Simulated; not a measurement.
# Single-point calculation of WP2

System: WP2 (6 atoms in the cell).
Method: DFT r2SCAN, scalar-relativistic, plane waves, PAW, no spin polarisation.

The structure derives from an entry of the Crystallography Open Database. It belongs to a series of runs on one base structure; here: bands on a fine mesh, Fermi surface. Figures and captions count atoms from 1; the log counts them from 0 in places.

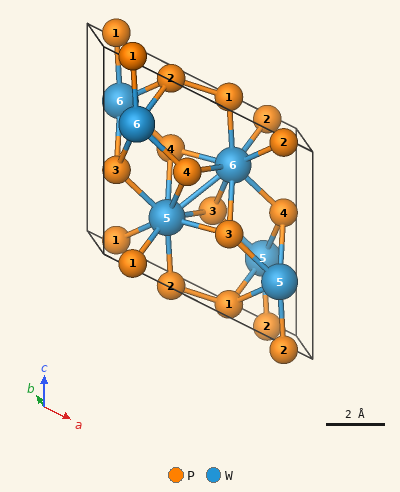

Figure 1. The structure as given in the input (ball-and-stick view of the cell 2 times as large as that of the calculation, set on its symmetry axes, seen slightly off an axis; atoms are numbered from 1 in the order of the input).

## Input file
```yaml
crystal:
  lattice:
    - [4.2314407086, -1.5898063593, -0.0015989809]
    - [4.2314407086, 1.5898063593, -0.0015989809]
    - [-3.6477993027, 0.0, 6.5126366935]
  atoms:
    - { symbol: P, position: [0.1384867093, 0.1384867093, 0.0249960519] }
    - { symbol: P, position: [0.8615132907, 0.8615132907, 0.9750039481] }
    - { symbol: P, position: [0.6001603051, 0.6001603051, 0.4006875109] }
    - { symbol: P, position: [0.3998396949, 0.3998396949, 0.5993124891] }
    - { symbol: W, position: [0.8419304854, 0.8419304854, 0.2934153717] }
    - { symbol: W, position: [0.1580695146, 0.1580695146, 0.7065846283] }
basis:
  ecutwfc: 500
  ecutrho_ratio: 4
kpoints:
  mp_grid: { grid: [10, 10, 6] }
hamiltonian:
  xc: r2scan
scf:
  occupations: { method: gaussian, width: 0.05 }
output:
  forces: true
  stress: true
  eigenvalues: true
  eigenstates:
    nscf_kmesh: { grid: [16, 16, 8] }
    de_dk: true
    e_range: [-2.5, 2.5]
  write_density: true
  write_potential: true
  elf: true
  volumetric_format: npy
```

Command:
```bash
dft run input.yaml --threads 8 --pin off --max-ram 15360MiB --backend cpu --events-out ev --progress --plain --runs-dir out
```

## What the program printed
```
Engine: dft, x86_64-unknown-linux-gnu
Pseudopotentials: kind: paw
Pseudopotential: P, paw, valence charge 5, recommended cutoff 500 eV (meta_gga), P.paw
Pseudopotential: W, paw, valence charge 14, recommended cutoff 500 eV (meta_gga), W.paw
Functional definition: r2SCAN
  parameter k0 = 0.174
  parameter k1 = 0.065
  parameter a1 = 4.9479
  exchange = r2scan_x(k0 = k0, k1 = k1, a1 = a1)
  correlation = r2scan_c
Crystal: 6 atoms, lattice volume = 87.605 Å³
Basis set: ecut = 500 eV, 2229 PW (Γ), exchange–correlation on 144×144×240 points (64 copies of the dense FFT grid, shifted against one another)
Bands: 30, of which v1, the nominal top of the filled ones, is band 24 counted from 1 (23 counted from 0)
Symmetry: 4 space group operations
Space group: C2/m (ITA 12), of the structure as read, at distance tolerance 4.4e-5 Å
k-points: 172 of 600
Non-local potential: P, projectors of the file, l = 0: 2, l = 1: 2, l = 2: 2
Non-local potential: W, projectors of the file, l = 0: 3, l = 1: 2, l = 2: 2, l = 3: 1
PAW form: soft (Blöchl's): semilocal exchange-correlation on the pseudo side does not see the compensation charge
PAW frozen core: P, regenerated for the run's functional (the file was generated under x = pbe(κ = 0.804, μ = 0.2195149727645171), c = pbe(β = 0.06672455060314922))
PAW frozen core: W, regenerated for the run's functional (the file was generated under x = pbe(κ = 0.804, μ = 0.2195149727645171), c = pbe(β = 0.06672455060314922))
PAW one-centre angular grid: P, 302 points (default); XC on 160 Gauss nodes
PAW one-centre angular grid: W, 590 points (default); XC on 160 Gauss nodes
Initial density: superposition of atomic densities (neutral atoms: chi_scale 0, normalization atom), corrected by the library's trained network
Initial wavefunctions: pseudopotential atomic-orbital guess
Functional: x = r2scan, c = r2scan; τ floored in thin density (d = 2e-4 eV/Å³)
SCF iter   1: F=—  HF=-23833.453744 eV  |F-HF|=—  |Δ(HF+E_count)|=         —  Δρ=1.29e-2  dr2=2.16e-1  dr2_τ=1.79e-1  ethr=1.77e-3  ⟨swp⟩=6.6  Hψ=25857  notcnv=0  defer=4
preconditioner: auto → Kerker (q_TF=auto, 2.468 Å⁻¹)  [metal: Δε(μ)=0.011 eV  Ē_g=8.470 eV  σ=0.050 eV  W_gap=0.13  n_scr=20 (ndim 8)  ℏωp=22.4 eV  f_vac=0.000  D(μ)=1.17/eV (n_scr^D=4)]
SCF iter   2: F=—  HF=-23833.556233 eV  |F-HF|=—  |Δ(HF+E_count)|=   1.02e-1  Δρ=5.17e-3  dr2=1.35e-2  dr2_τ=5.65e-3  ethr=4.50e-4  ⟨swp⟩=2.4  Hψ=9363  notcnv=0  defer=254
SCF iter   3: F=—  HF=-23833.562259 eV  |F-HF|=—  |Δ(HF+E_count)|=   6.03e-3  Δρ=2.60e-3  dr2=3.20e-3  dr2_τ=2.98e-4  ethr=2.81e-5  ⟨swp⟩=2.4  Hψ=7958  notcnv=0  defer=254
SCF iter   4: F=—  HF=-23833.564062 eV  |F-HF|=—  |Δ(HF+E_count)|=   1.80e-3  Δρ=3.48e-4  dr2=1.32e-4  dr2_τ=9.44e-6  ethr=6.68e-6  ⟨swp⟩=2.7  Hψ=8629  notcnv=0  defer=254
SCF iter   5: F=—  HF=-23833.564080 eV  |F-HF|=—  |Δ(HF+E_count)|=   1.73e-5  Δρ=6.75e-5  dr2=5.14e-6  dr2_τ=1.18e-6  ethr=2.75e-7  ⟨swp⟩=2.0  Hψ=7288  notcnv=0  defer=254
SCF iter   6: F=—  HF=-23833.564081 eV  |F-HF|=—  |Δ(HF+E_count)|=   1.31e-6  Δρ=2.01e-5  dr2=4.41e-7  dr2_τ=3.24e-8  ethr=1.07e-8  ⟨swp⟩=2.0  Hψ=7595  notcnv=0  defer=254
SCF iter   7: F=—  HF=-23833.564180 eV  |F-HF|=—  |Δ(HF+E_count)|=   9.85e-5  Δρ=2.94e-6  dr2=8.34e-9  dr2_τ=4.06e-10  ethr=9.20e-10  ⟨swp⟩=2.0  Hψ=7510  notcnv=0  defer=254
SCF iter   8: F=—  HF=-23833.564180 eV  |F-HF|=—  |Δ(HF+E_count)|=   5.10e-9  Δρ=6.50e-7  dr2=6.70e-10  dr2_τ=2.21e-11  ethr=1.74e-11  ⟨swp⟩=2.0  Hψ=7994  notcnv=0  defer=254
SCF iter   9: F=—  HF=-23833.564180 eV  |F-HF|=—  |Δ(HF+E_count)|=  1.82e-10  Δρ=1.52e-7  dr2=2.93e-11  dr2_τ=1.34e-12  ethr=1.40e-12  ⟨swp⟩=2.1  Hψ=7357  notcnv=0  defer=254
SCF iter  10: F=-23833.564180 eV  HF=-23833.564180 eV  |F-HF|=2.91e-11  |Δ(HF+E_count)|=  2.55e-11  Δρ=3.38e-8  dr2=1.55e-12  dr2_τ=1.71e-13  ethr=1.00e-12  ⟨swp⟩=11.9  Hψ=29113  notcnv=0
SCF 1 converged in 10 iterations: F = -23833.564180 eV  dr2 = 1.55e-12
  greatest PAW one-centre occupation: 0.999 electrons in one spin orbital (limit 2), on the W atom at site 5 (counted from 0), in its partial waves of l = 0
```

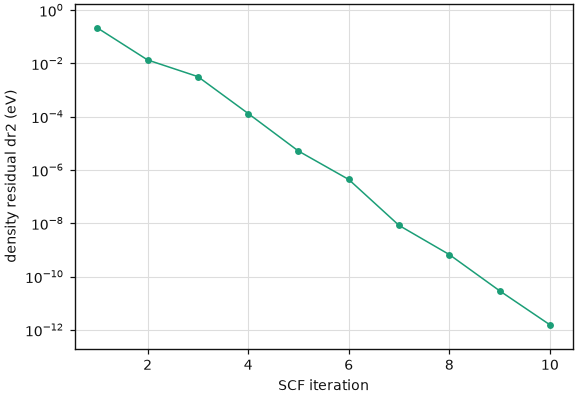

Figure 2. Convergence of the self-consistent field: density residual dr2 against the SCF iteration. The residual falls at every step.

```
NSCF: frozen V_eff on 554 k-points
SCF converged after 10 iterations
Free energy (F): -23833.564180 eV
Harris-Foulkes:  -23833.564180 eV  (|F-HF|=2.91e-11)
Internal energy: -23833.562281 eV  (E = F + TS)
E sigma→0 (E₀):  -23833.563230 eV
Entropy (-TS):   -0.001898 eV (-0.316 meV/atom)
Fermi energy:    15.723932 eV
--- Per-component energies (eV) ---
  E_band       = -227.242116
  E_kinetic    = 1199.278783
  E_local      = -2143.724896  (includes V_loc(G=0)·N_el)
  E_nonlocal   = 133.520312
  E_hartree    = 817.171120
  E_xc         = -738.598417
  E_vxc        = -790.936819  (∫ρ·V_xc dr)
  E_paw        = -19490.163489  (= ΣΔE_a)
  E_vpaw       = -299.083899  (= ΣTr[D̂ρ^β])
  E_aug_tail   = -0.000089  (compensation charges beyond the density's cutoff)
  E_vtau       = 39.362231  (kinetic-family band-sum trace: ∫τ·v_τ [+ j·A + Jᵃ·Aᵃ] dr)
  E_ewald      = -3609.506339
  E_core_change = -1.539266  (= ΣΔE_core)
  E_smearing   = -0.001898  (= −TS)
  E_closure    = -0.000000  (closes the sum)
  Σ components = -23833.564180   (vs F -23833.564180, Δ=0.00e0)
--- Forces (eV/Å), atoms counted from 1 ---
  atom   1  P     -0.01342080     0.00000000    -0.00372201
  atom   2  P      0.01342080     0.00000000     0.00372201
  atom   3  P      0.00860694     0.00000000     0.00131049
  atom   4  P     -0.00860694     0.00000000    -0.00131049
  atom   5  W     -0.00207987     0.00000000    -0.01268110
  atom   6  W      0.00207987     0.00000000     0.01268110
  max |Σ_I F_I| component: 4.34e-19 eV/Å
--- Stress (GPa, compression-positive) ---
        1.384707       0.000000      -0.005796
        0.000000       1.395029       0.000000
       -0.005795       0.000000       1.359167
  P = ⅓ Tr σ = 1.3796 GPa (13.796 kbar)
--- Band table (eV; the first three rows and the last of 172) ---
  k-point 0: bands = ["-60.3764", "-60.3618", "-24.2656", "-24.0285", "-24.0153", "-24.0011", "-23.9833", "-23.9684", "-0.5429", "1.8364", "4.3714", "6.7841", "7.5321", "8.7585", "8.8621", "11.7567", "11.9761", "12.0611", "12.1382", "12.4187", "13.1509", "13.4552", "13.7745", "15.3200", "16.2887", "16.6749", "17.5768", "18.6719", "19.7526", "20.0275"]
  k-point 1: bands = ["-60.3764", "-60.3618", "-24.2623", "-24.0289", "-24.0181", "-24.0007", "-23.9831", "-23.9693", "-0.4413", "1.5621", "4.5732", "6.7665", "7.5965", "8.8134", "9.0214", "11.3240", "11.7625", "11.9970", "12.2279", "12.5665", "13.1672", "13.4943", "13.6743", "15.4868", "16.3533", "16.5356", "17.7231", "18.8922", "19.5186", "20.0349"]
  k-point 2: bands = ["-60.3763", "-60.3618", "-24.2555", "-24.0296", "-24.0243", "-23.9999", "-23.9820", "-23.9713", "-0.1526", "0.9998", "4.8828", "6.7311", "7.8734", "8.8847", "9.3384", "10.5686", "11.6487", "11.8824", "12.2427", "12.5027", "12.9222", "13.5657", "14.0104", "15.1152", "16.5798", "17.1056", "17.9706", "18.5903", "18.9328", "19.7902"]
  k-point 171: bands = ["-60.3763", "-60.3618", "-24.2648", "-24.0299", "-24.0298", "-24.0011", "-23.9851", "-23.9720", "1.4600", "1.8198", "2.9461", "3.7228", "7.6269", "8.2814", "11.9220", "12.0566", "12.1144", "12.1956", "12.2866", "13.2178", "13.6499", "13.7568", "14.5735", "15.1644", "16.5148", "16.7984", "17.0653", "18.1934", "18.2973", "18.6001"]
--- Fermi surface from the table of eigenstates, both spin states counted (twice the sheets' area in a run without spin) ---
  How far the three rows differ hints at the mesh's error and does not bound it.
  reading                E - E_F (eV)   area (Å⁻²)  resistivity times mean free path along x, y, z (Ω·m²), under one mean free path over the surface
  by tetrahedra                0.0023        9.764  4.1571e-15  5.1884e-15  2.0883e-15
  by the states' slopes       -0.0062       11.422  4.3117e-15  4.0502e-15  1.7368e-15
  on every second point       -0.0040        6.806  5.1846e-15  8.5552e-15  2.9612e-15
```

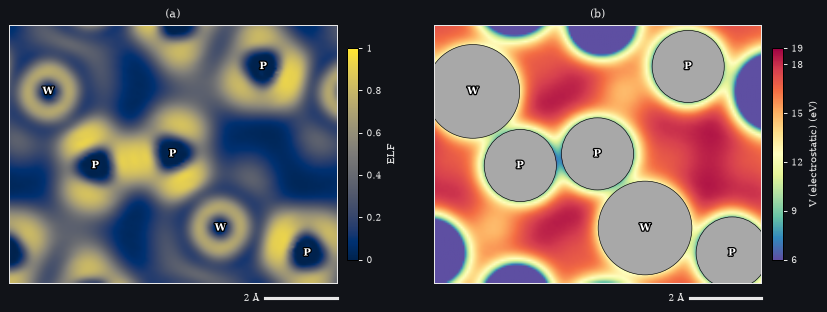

Figure 3. (a) electron localisation function; (b) electrostatic potential energy of an electron on the (010) plane of the conventional cell. Grey discs, where drawn, cover atomic cores. The section cuts through P and W sites. P–P (2.19 Å): the ELF peaks at about 0.90 between the atoms (a covalent bond). P–W (2.46 Å): the ELF is about 0.55 at the midpoint. P–W (2.54 Å): the ELF is about 0.50 at the midpoint. The strong features right at W lie inside the PAW spheres (semicore, d or f shells) and say nothing about bonding. Outside the cores the potential energy rises away from the atoms and is highest about 2.0 Å from the nearest atoms; outside the discs it spans about 12 eV, and its zero is arbitrary. In a PAW calculation such maps are meaningful between the atoms, not at the nuclei.

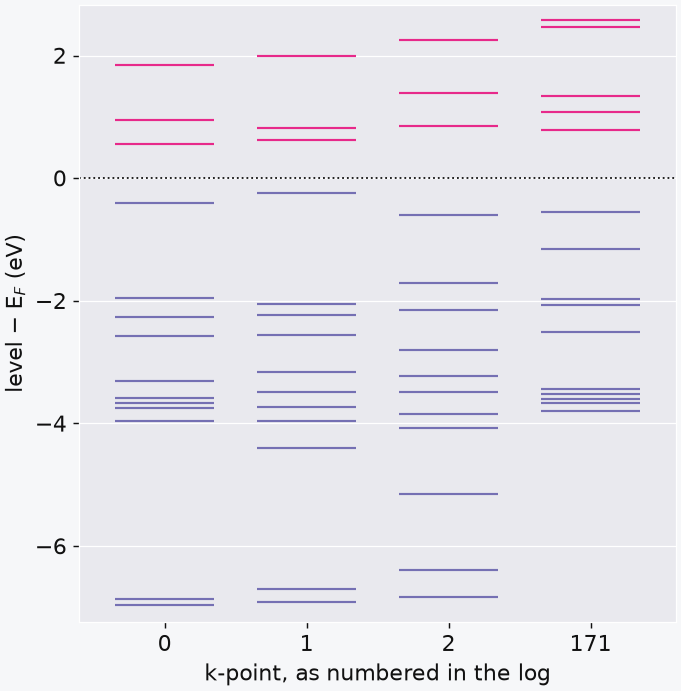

Figure 4. Kohn–Sham levels near the Fermi level (dotted) at the few k-points that the log prints; levels within 0.02 eV of each other stand side by side. The system is metallic on the full mesh.

## Key numbers

| quantity | value |
| --- | --- |
| outcome | converged |
| space group (tolerance 0.01 Å) | C2/m (12) |
| electrons treated | 48 |
| free energy | −23833.5642 eV |
| Fermi energy | 15.724 eV |
| gap on the k-point mesh | none (metallic) |
| pressure | 1.38 GPa |
| largest force (length of the vector) | 0.014 eV/Å |
| hardware | 8 threads of Intel Xeon @ 2.50GHz (Skylake/Cascade Lake), 32 GiB of memory available, shared host |
| wall time | 20 s (CPU time 2.5 min) |
| peak memory | 1.6 GiB |

## Notes

Spin–orbit coupling is left out, which matters for W.
